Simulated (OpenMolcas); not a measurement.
# Ru⁵⁺ among point charges: CASSCF and CASPT2 levels and susceptibility, part 2 of 2

Aim: the splitting of the states of Ru⁵⁺ in the field of 6 point charges, its lowest levels with spin-orbit coupling and its magnetic susceptibility.

OpenMolcas 26.06; ANO-RCC-VDZP, DKH2, active space 3 electrons in 5 orbitals (4d), orbitals: per spin and parity. Surroundings: 6 point charges of -1.5 e arranged as an octahedron (Oh), 2 Å from the ion. Earlier steps stand in the parts before.

## (5) RASSI: spin-orbit coupling between the states

The input, a.inp:

```
&RASSI
NrOfJobIphs=2 10 40
1 2 3 4 5 6 7 8 9 10
1 2 3 4 5 6 7 8 9 10 11 12 13 14 15 16 17 18 19 20 21 22 23 24 25 26 27
28 29 30 31 32 33 34 35 36 37 38 39 40
IphNames
JOB001
JOB002
EJob
SpinOrbit
DIPRint=1.0
SOCoupling=1000.0
Subsets=2
Property=9
'ANGMOM' 1 'ANGMOM' 2 'ANGMOM' 3 'MLTPL  1' 1 'MLTPL  1' 2 'MLTPL  1' 3
'AMFI' 1 'AMFI' 2 'AMFI' 3
SOProperty=3
'ANGMOM' 1 'ANGMOM' 2 'ANGMOM' 3
```

Output:

```text
SPIN-FREE ENERGIES:
  (Shifted by EMIN (a.u.) =      -4533.6758857347)

 SF State       Relative EMIN(au)   Rel lowest level(eV)    D:o, cm**(-1)      L_eff

     1             0.0000000000        0.0000000000              0.0000         3.0
     2             0.0218809169        0.5954100800           4802.3062         3.0
     3             0.0218809169        0.5954100800           4802.3062         3.0
     4             0.0218809169        0.5954100800           4802.3062         3.0
     5             0.0381232724        1.0373870892           8367.0911         3.0
     6             0.0381232724        1.0373870892           8367.0911         3.0
     7             0.0381232724        1.0373870892           8367.0911         3.0
    11             0.0831155231        2.2616886033          18241.7488         4.0
    12             0.0831155231        2.2616886033          18241.7488         4.0
    13             0.0862875393        2.3480035596          18937.9259         4.1
    14             0.0862875393        2.3480035596          18937.9259         4.1
    15             0.0862875393        2.3480035596          18937.9259         4.1
    16             0.0954837260        2.5982445483          20956.2556         4.0
     8             0.0959697276        2.6114693263          21062.9206         1.1
     9             0.0959697276        2.6114693263          21062.9206         1.1
    10             0.0959697276        2.6114693263          21062.9206         1.1
    17             0.1005336077        2.7356588286          22064.5765         3.8
    18             0.1005336077        2.7356588286          22064.5765         3.8
    19             0.1005336077        2.7356588286          22064.5765         3.8
    20             0.1126472370        3.0652874743          24723.2108         4.5
    21             0.1126472370        3.0652874743          24723.2108         4.5
    22             0.1126472370        3.0652874743          24723.2108         4.5
    23             0.1135578413        3.0900662821          24923.0654         3.9
    24             0.1135578413        3.0900662821          24923.0654         3.9
    25             0.1135578413        3.0900662821          24923.0654         3.9
    26             0.1224916210        3.3331668119          26883.8034         3.9
    27             0.1224916210        3.3331668119          26883.8034         3.9
    28             0.1293029275        3.5185119039          28378.7124         3.4
    29             0.1293029275        3.5185119039          28378.7124         3.4
    30             0.1293029275        3.5185119039          28378.7124         3.4
    31             0.1351702122        3.6781688539          29666.4325         4.8
    32             0.1351702122        3.6781688539          29666.4325         4.8
    33             0.1351702122        3.6781688539          29666.4325         4.8
    34             0.1410593083        3.8384193218          30958.9397         3.1
    35             0.1410593083        3.8384193218          30958.9397         3.1
    36             0.1410593083        3.8384193218          30958.9397         3.1
    37             0.1546486056        4.2082029393          33941.4457         3.6
    38             0.1546486056        4.2082029393          33941.4457         3.6
    39             0.1862370853        5.0677692610          40874.3156         3.0
    40             0.1887455265        5.1360274236          41424.8548         3.0
Eigenvalues of complex Hamiltonian:
   -----------------------------------
  (Shifted by EMIN (a.u.) =      -4533.6758857347)

 SO State       Relative EMIN(au)   Rel lowest level(eV)    D:o, cm**(-1)     J-value

     1            -0.0043403250        0.0000000000              0.0000         2.1
     2            -0.0043403250        0.0000000000              0.0000         2.2
     3            -0.0043403250        0.0000000000              0.0000         2.1
     4            -0.0043403250        0.0000000000              0.0000         2.2
     5             0.0167195093        0.5730672859           4622.0994         1.9
     6             0.0167195093        0.5730672859           4622.0994         1.9
     7             0.0167195093        0.5730672856           4622.0994         2.3
     8             0.0167195093        0.5730672856           4622.0994         2.3
     9             0.0175865400        0.5966603928           4812.3906         2.3
    10             0.0175865400        0.5966603928           4812.3906         2.3
    11             0.0212022550        0.6950490106           5605.9483         2.6
    12             0.0212022550        0.6950490106           5605.9483         2.6
    13             0.0212022550        0.6950490107           5605.9483         3.1
    14             0.0212022550        0.6950490107           5605.9483         3.1
    15             0.0223279629        0.7256810839           5853.0127         2.8
    16             0.0223279629        0.7256810839           5853.0127         2.8
    17             0.0333515309        1.0256476507           8272.4062         2.5
    18             0.0333515309        1.0256476507           8272.4062         2.5
    19             0.0368848941        1.1217953610           9047.8898         3.3
    20             0.0368848941        1.1217953610           9047.8898         3.3
    21             0.0368848941        1.1217953613           9047.8898         2.9
    22             0.0368848941        1.1217953613           9047.8898         2.9
    23             0.0418052769        1.2556857967          10127.7890         2.7
    24             0.0418052769        1.2556857967          10127.7890         2.7
    25             0.0418052769        1.2556857965          10127.7890         3.9
    26             0.0418052769        1.2556857965          10127.7890         3.9
    27             0.0447133758        1.3348191999          10766.0429         3.5
    28             0.0447133758        1.3348191999          10766.0429         3.5
    29             0.0798919681        2.2920774637          18486.8515         3.3
    30             0.0798919681        2.2920774637          18486.8515         3.3
    31             0.0798919681        2.2920774637          18486.8515         2.8
    32             0.0798919681        2.2920774637          18486.8515         2.8
    33             0.0830625563        2.3783535636          19182.7152         2.4
    34             0.0830625563        2.3783535636          19182.7152         2.4
    35             0.0830625563        2.3783535633          19182.7152         3.0
    36             0.0830625563        2.3783535633          19182.7152         3.0
    37             0.0831962997        2.3819929052          19212.0684         2.5
    38             0.0831962997        2.3819929052          19212.0684         2.5
    39             0.0897254944        2.5596613444          20645.0610         1.5
    40             0.0897254944        2.5596613444          20645.0610         1.5
    41             0.0908992444        2.5916007087          20902.6694         2.6
Weights of the five most important spin-orbit-free states for each spin-orbit state.

 SO State  Total energy (au)           Spin-free states, spin, and weights
 -------------------------------------------------------------------------------------------------------
    1        -0.004340       1 1.5  0.8557    3 1.5  0.0518    2 1.5  0.0456    4 1.5  0.0314   18 0.5  0.0026
    2        -0.004340       1 1.5  0.8557    4 1.5  0.0599    2 1.5  0.0369    3 1.5  0.0319   17 0.5  0.0024
    3        -0.004340       1 1.5  0.8557    3 1.5  0.0605    2 1.5  0.0496    4 1.5  0.0187   17 0.5  0.0029
    4        -0.004340       1 1.5  0.8557    4 1.5  0.0617    2 1.5  0.0396    3 1.5  0.0275    5 1.5  0.0024
    5         0.016720       4 1.5  0.4567    3 1.5  0.1300    7 1.5  0.1223    6 1.5  0.1179    2 1.5  0.1144
    6         0.016720       4 1.5  0.4567    3 1.5  0.1300    7 1.5  0.1223    6 1.5  0.1179    2 1.5  0.1144
    7         0.016720       2 1.5  0.3530    3 1.5  0.3374    5 1.5  0.1598    6 1.5  0.0428    1 1.5  0.0403
    8         0.016720       2 1.5  0.3530    3 1.5  0.3374    5 1.5  0.1598    6 1.5  0.0428    1 1.5  0.0403
    9         0.017587       2 1.5  0.3104    3 1.5  0.3104    4 1.5  0.3104    5 1.5  0.0212    6 1.5  0.0212
   10         0.017587       2 1.5  0.3104    3 1.5  0.3104    4 1.5  0.3104    5 1.5  0.0212    6 1.5  0.0212
   11         0.021202       4 1.5  0.5136    3 1.5  0.1586    2 1.5  0.1511    1 1.5  0.0904    7 1.5  0.0386
   12         0.021202       4 1.5  0.5133    3 1.5  0.1641    2 1.5  0.1458    1 1.5  0.0904    7 1.5  0.0389
```

These steps: 8.4 s of run time, 1 thread of Arm Neoverse V2, shared host.

Spin-free states, with their symmetry labels:

```
state  degeneracy  E (cm-1)  free-ion L (%)
  4A2           1         0         F (100)
  4T2           3      4802         F (100)
  4T1           3      8367          F (98)
   2E           2     18242          G (77)
  2T1           3     18938          G (69)
  2A1           1     20956         G (100)
  4T1           3     21063          P (98)
  2T2           3     22065          G (86)
  2T2           3     24723          H (76)
  2T1           3     24923          H (52)
   2E           2     26884          H (56)
  2T1           3     28379          P (52)
  2T1           3     29666          H (82)
  2T2           3     30959          D (69)
   2E           2     33941          D (48)
  2A2           1     40874         F (100)
  2T2           3     41425          F (97)
  2T1           3     43054          F (96)
   2E           2     62843          D (99)
  2T2           3     64185          D (97)
```

With spin-orbit coupling:

| E (cm-1) | Degeneracy | Label | 2S+1 | g |
| --- | --- | --- | --- | --- |
| 0.0 | 4 | Γ8 | 4 |  |
| 4622 | 4 | Γ8 | 4 |  |
| 4812 | 2 | Γ7 | 4 | 1.65 1.65 1.65 |
| 5606 | 4 | Γ8 | 4 |  |
| 5853 | 2 | Γ6 | 4 | 2.83 2.83 2.83 |
| 8272 | 2 | Γ7 | 4 | 0.32 0.32 0.32 |
| 9048 | 4 | Γ8 | 4 |  |
| 10128 | 4 | Γ8 | 4 |  |
| 10766 | 2 | Γ6 | 4 | 4.73 4.73 4.73 |
| 18487 | 4 | Γ8 | 2 |  |
| 19183 | 4 | Γ8 | 2 |  |
| 19212 | 2 | Γ6 | 2 | 0.41 0.41 0.41 |
| 20645 | 2 | Γ6 | 4 | 1.57 1.57 1.57 |
| 20903 | 4 | Γ8 | 4 |  |
| 22194 | 2 | Γ7 | 2 | 1.38 1.38 1.38 |
| 22468 | 4 | Γ8 | 4 |  |
| 22577 | 2 | Γ7 | 4 | 1.68 1.68 1.68 |
| 22765 | 2 | Γ6 | 2 | 3.66 3.66 3.66 |
| 22907 | 4 | Γ8 | 2 |  |
| 24990 | 2 | Γ6 | 2 | 1.49 1.49 1.49 |
| 25699 | 4 | Γ8 | 2 |  |
| 26507 | 2 | Γ7 | 2 | 3.50 3.50 3.50 |
| 26977 | 4 | Γ8 | 2 |  |
| 28334 | 4 | Γ8 | 2 |  |

Principal g values are given for doublets only; a zero marks a field direction without first-order Zeeman splitting.

Powder χT (cm³ K/mol): 0.67 at 2 K, 0.68 at 5 K, 0.68 at 10 K, 0.68 at 20 K, 0.69 at 50 K, 0.71 at 100 K, 0.73 at 150 K, 0.74 at 200 K, 0.76 at 250 K, 0.78 at 300 K.

A ligand-field fit to the states below 45000 cm-1 gives 10Dq = 4947 cm-1, B = 994 cm-1 and C = 4087 cm-1 (C/B = 4.11), with a deviation of 58 cm-1.

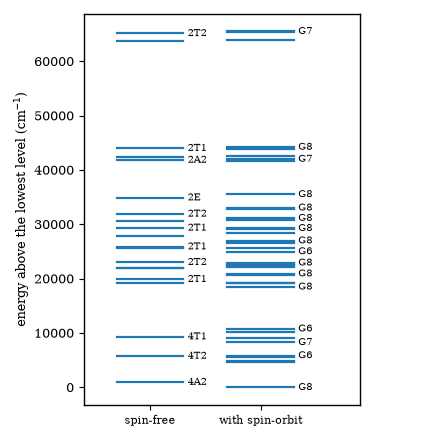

The states in the field without (left) and with (right) spin-orbit coupling.

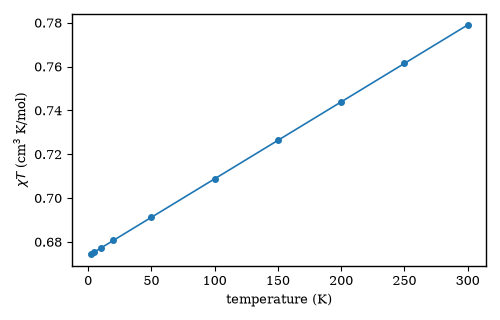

χT against temperature.

## (6) CASPT2: IPEA 0.25, imaginary shift 0.1 (closed shells correlated: 4s 4p)

The input, a.inp:

```
>>> COPY JOB001 $Project.JobIph
&CASPT2
Multistate=10 1 2 3 4 5 6 7 8 9 10
NoMult
Frozen=8 6
IPEA=0.25
Imaginary=0.1
MaxIter=60
WThr=0.0 0.3 0.05
PrWF=0.5
NoMix
>>> COPY JOB002 $Project.JobIph
&CASPT2
Multistate=40 1 2 3 4 5 6 7 8 9 10 11 12 13 14 15 16 17 18 19 20 21 22
23 24 25 26 27 28 29 30 31 32 33 34 35 36 37 38 39 40
NoMult
Frozen=8 6
IPEA=0.25
Imaginary=0.1
MaxIter=60
WThr=0.0 0.3 0.05
PrWF=0.5
NoMix
```

Started as:

```sh
$ OMP_NUM_THREADS=1 MOLCAS_MEM=1689 MOLCAS_PROJECT=a pymolcas a.inp > a.log
```

Output:

```text
Orbital specifications:
      -----------------------

      Symmetry species                           1   2
                                                ag  au
      Frozen orbitals                            8   6
      Inactive orbitals                          1   3
      Active orbitals                            5   0
      Secondary orbitals                         7  13
      Deleted orbitals                           0   0
      Number of basis functions                 21  22
Type of calculation                        SS-CASPT2
      Fock operator                              state-specific
      IPEA shift                                 0.25
      Real shift                                 0.00
      Imaginary shift                            0.10
      The input orbitals will be transformed to quasi-canonical
Reference energy:       -4533.6758857347
      E2 (Non-variational):      -0.1949638985
      Shift correction:          -0.0000777471
      E2 (Variational):          -0.1950416457
      Total energy:           -4533.8709273804
      Residual norm:              0.0000007391
      Reference weight:           0.96348
      Contributions to the CASPT2 correlation energy
      Active & Virtual Only:         -0.0127221393
      One Inactive Excited:          -0.0897214959
      Two Inactive Excited:          -0.0925202633
Reference energy:       -4533.6540048178
      E2 (Non-variational):      -0.1951449639
      Shift correction:          -0.0000783586
      E2 (Variational):          -0.1952233225
      Total energy:           -4533.8492281404
      Residual norm:              0.0000007429
      Reference weight:           0.96334
      Contributions to the CASPT2 correlation energy
      Active & Virtual Only:         -0.0128071114
      One Inactive Excited:          -0.0899408419
      Two Inactive Excited:          -0.0923970106
::    CASPT2 Root  1     Total energy:  -4533.87092738
::    CASPT2 Root  2     Total energy:  -4533.84922814
::    CASPT2 Root  3     Total energy:  -4533.84921627
::    CASPT2 Root  4     Total energy:  -4533.84916491
::    CASPT2 Root  5     Total energy:  -4533.83563805
::    CASPT2 Root  6     Total energy:  -4533.83509030
::    CASPT2 Root  7     Total energy:  -4533.83507794
::    CASPT2 Root  8     Total energy:  -4533.78794737
::    CASPT2 Root  9     Total energy:  -4533.78794857
::    CASPT2 Root 10     Total energy:  -4533.78805203
Orbital specifications:
      -----------------------

      Symmetry species                           1   2
                                                ag  au
      Frozen orbitals                            8   6
      Inactive orbitals                          1   3
      Active orbitals                            5   0
      Secondary orbitals                         7  13
      Deleted orbitals                           0   0
      Number of basis functions                 21  22
Type of calculation                        SS-CASPT2
      Fock operator                              state-specific
      IPEA shift                                 0.25
      Real shift                                 0.00
      Imaginary shift                            0.10
      The input orbitals will be transformed to quasi-canonical
Reference energy:       -4533.5927702115
      E2 (Non-variational):      -0.2028171343
      Shift correction:          -0.0000869715
      E2 (Variational):          -0.2029041058
      Total energy:           -4533.7956743173
      Residual norm:              0.0000005107
      Reference weight:           0.96116
      Contributions to the CASPT2 correlation energy
      Active & Virtual Only:         -0.0147834027
      One Inactive Excited:          -0.0938186732
      Two Inactive Excited:          -0.0942150584
Reference energy:       -4533.5927702115
      E2 (Non-variational):      -0.2026758968
      Shift correction:          -0.0000867724
      E2 (Variational):          -0.2027626692
      Total energy:           -4533.7955328807
      Residual norm:              0.0000005111
      Reference weight:           0.96121
      Contributions to the CASPT2 correlation energy
      Active & Virtual Only:         -0.0147834933
      One Inactive Excited:          -0.0936779740
      Two Inactive Excited:          -0.0942144295
::    CASPT2 Root  1     Total energy:  -4533.79567432
::    CASPT2 Root  2     Total energy:  -4533.79553288
::    CASPT2 Root  3     Total energy:  -4533.79232311
::    CASPT2 Root  4     Total energy:  -4533.79235164
::    CASPT2 Root  5     Total energy:  -4533.79233873
::    CASPT2 Root  6     Total energy:  -4533.78495610
::    CASPT2 Root  7     Total energy:  -4533.78058800
::    CASPT2 Root  8     Total energy:  -4533.78044582
::    CASPT2 Root  9     Total energy:  -4533.78043956
::    CASPT2 Root 10     Total energy:  -4533.76701423
::    CASPT2 Root 11     Total energy:  -4533.76719195
::    CASPT2 Root 12     Total energy:  -4533.76717159
::    CASPT2 Root 13     Total energy:  -4533.76607330
::    CASPT2 Root 14     Total energy:  -4533.76612433
::    CASPT2 Root 15     Total energy:  -4533.76588850
::    CASPT2 Root 16     Total energy:  -4533.75943458
::    CASPT2 Root 17     Total energy:  -4533.75954989
::    CASPT2 Root 18     Total energy:  -4533.75224626
::    CASPT2 Root 19     Total energy:  -4533.75220587
::    CASPT2 Root 20     Total energy:  -4533.75215824
::    CASPT2 Root 21     Total energy:  -4533.74143092
::    CASPT2 Root 22     Total energy:  -4533.74134099
::    CASPT2 Root 23     Total energy:  -4533.74141320
::    CASPT2 Root 24     Total energy:  -4533.74061251
::    CASPT2 Root 25     Total energy:  -4533.74267522
::    CASPT2 Root 26     Total energy:  -4533.74262059
::    CASPT2 Root 27     Total energy:  -4533.72356292
::    CASPT2 Root 28     Total energy:  -4533.72353410
::    CASPT2 Root 29     Total energy:  -4533.70492831
::    CASPT2 Root 30     Total energy:  -4533.70222461
```

This run: 2.5 s of run time, 1 thread of Arm Neoverse V2, shared host.

SS-CASPT2: lowest energy less the reference's lowest, -0.1950 hartree; reference weights 0.955 to 0.963.

Spin-free states, with their symmetry labels:

```csv
state,degeneracy,E (cm-1),free-ion L (%)
4A2,1,0,F (100)
4T2,3,4768,F (100)
4T1,3,7826,F (98)
2E,2,16532,G (77)
2T1,3,17248,G (69)
4T1,3,18204,P (98)
2A1,1,18869,G (100)
2T2,3,19848,G (86)
2T2,3,22782,H (76)
2T1,3,23023,H (52)
2E,2,24457,H (56)
2T1,3,26057,P (52)
2T2,3,28303,D (69)
2T1,3,28429,H (82)
2E,2,32346,D (48)
2A2,1,36433,F (100)
2T2,3,37024,F (97)
2T1,3,38864,F (96)
2E,2,56175,D (99)
2T2,3,57952,D (97)
```

With spin-orbit coupling:

| E (cm-1) | Degeneracy | Label | 2S+1 | g |
| --- | --- | --- | --- | --- |
| 0 | 4 | Γ8 | 4 |  |
| 4450 | 4 | Γ8 | 4 |  |
| 4760 | 2 | Γ7 | 4 | 1.40 1.40 1.40 |
| 5540 | 4 | Γ8 | 4 |  |
| 5820 | 2 | Γ6 | 4 | 2.86 2.86 2.86 |
| 7780 | 2 | Γ7 | 4 | 0.57 0.57 0.57 |
| 8620 | 4 | Γ8 | 4 |  |
| 9620 | 4 | Γ8 | 4 |  |
| 10210 | 2 | Γ6 | 4 | 4.74 4.74 4.74 |
| 16830 | 4 | Γ8 | 2 |  |
| 17060 | 4 | Γ8 | 4 |  |
| 17100 | 2 | Γ6 | 2 | 1.04 1.04 1.04 |
| 18220 | 2 | Γ6 | 2 | 0.21 0.21 0.21 |
| 18660 | 4 | Γ8 | 2 |  |
| 19640 | 2 | Γ7 | 4 | 2.19 2.19 2.19 |
| 19650 | 4 | Γ8 | 4 |  |
| 20130 | 2 | Γ7 | 2 | 1.89 1.89 1.89 |
| 20770 | 4 | Γ8 | 2 |  |
| 20890 | 2 | Γ6 | 2 | 3.55 3.55 3.55 |
| 23080 | 2 | Γ6 | 2 | 1.43 1.43 1.43 |
| 23830 | 4 | Γ8 | 2 |  |
| 24580 | 2 | Γ7 | 2 | 3.50 3.50 3.50 |
| 24980 | 4 | Γ8 | 2 |  |
| 26020 | 4 | Γ8 | 2 |  |

Powder χT (cm³ K/mol): 0.66 at 2 K, 0.66 at 5 K, 0.66 at 10 K, 0.66 at 20 K, 0.68 at 50 K, 0.69 at 100 K, 0.71 at 150 K, 0.73 at 200 K, 0.75 at 250 K, 0.76 at 300 K.

## (7) The methods side by side

A. CASSCF
B. SS-CASPT2, IPEA 0.25, imaginary shift 0.1 (closed shells correlated: 4s 4p)

| method | ground state | first state of that spin (cm-1) | first gap with spin-orbit (cm-1) | χT at 300 K |
| --- | --- | --- | --- | --- |
| A | 4A2 | 4T2 4802 | 4622.1 | 0.78 |
| B | 4A2 | 4T2 4768 | 4450.6 | 0.76 |

## (8) What came out

This closing draws on all 2 parts.

| quantity | value |
| --- | --- |
| method | SS-CASPT2, IPEA 0.25, imaginary shift 0.1 (closed shells correlated: 4s 4p) |
| spin-free ground state | 4A2, 1-fold in its orbital part |
| first state of the same spin within the active space | 4T2 at 4770 cm⁻¹ |
| lowest level | 4-fold Γ8 |
| next level | 4450.6 cm⁻¹ |
| χT at 300 K | 0.76 cm³ K/mol |
| effective moment at 300 K | 2.47 μB |

Cost by method:

```
                                              method  time of its own steps  time with the reference
                                           A. CASSCF                  8.4 s                    8.4 s
B. SS-CASPT2, IPEA 0.25, imaginary shift 0.1, +4s 4p                  2.5 s                     11 s
```

Times are of one thread on a shared host.

In words: The spin-free ground state (4A2) comes to 100 % from free-ion F terms and keeps the highest spin of the shell. χT at 300 K is 0.76, against 1.88 cm³ K/mol for the spin alone, so spin-orbit coupling lowers it. CASPT2 does not keep the components of a term degenerate, and the means are used. The field of point charges can differ much from that of real complexes. Point charges carry no covalency, so the field is a model and not that of real ligands.
